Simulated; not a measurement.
# GdMg: which moments are parallel?

GdMg, cubic, space group Pm3̄m (No. 221). Collinear spins, LDA+U. Arrows show the moments; their direction in space is only a way to draw them. Other atoms are drawn small. Thin lines mark a cell that repeats in the calculation.

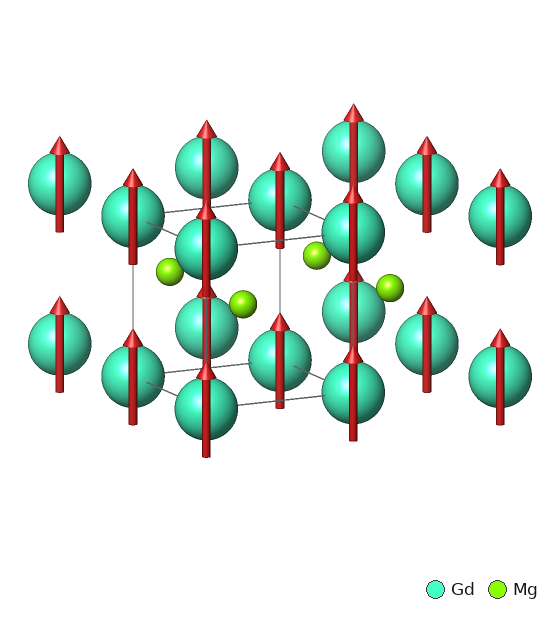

The Gd atoms carry 7.28 μB each, as the program attributes them to the atoms. The cell that ran holds one such atom, so the moments of all Gd atoms are parallel by construction. Whether this order is the lowest in energy takes runs of other orders to tell.

The run (SCF, LDA+U, spin-polarised, GdMg, 2 atoms, k-mesh 10×10×10, cutoff 420 eV) took 11 s on 2 threads of Arm Neoverse N1, shared host.
